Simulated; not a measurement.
# GdAl₂Ge₂: which moments are parallel?

GdAl₂Ge₂ (space group C2/m, No. 12). Collinear spins, PBE+U. Red arrows stand for moments up, blue ones for moments down; the arrows' direction in space is only a way to draw them. Other atoms are drawn small. Thin lines mark a cell that repeats in the calculation.

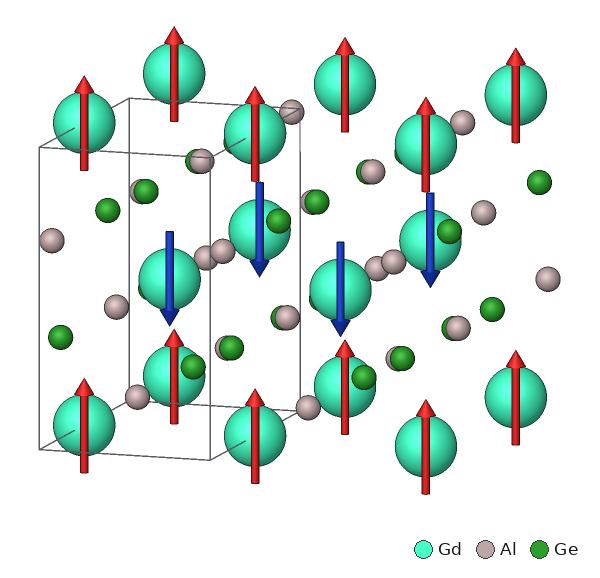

The Gd atoms carry 7.09 μB each, as the program attributes them to the atoms. Counted once each, as many moments point up as down, so the order is antiferromagnetic; the picture shows some atoms more than once. Seen from any one Gd atom, all four Gd at 4.23 Å are antiparallel; both Gd at 4.27 Å are parallel; both Gd at 6.74 Å are parallel. One run doesn't tell whether another order has a lower energy.

Measured cost: 32 s on 4 threads of Intel Xeon 6975P-C (Granite Rapids), shared host (SCF, PBE+U, spin-polarised, GdAl2Ge2, 10 atoms, k-mesh 6×12×8, cutoff 420 eV).
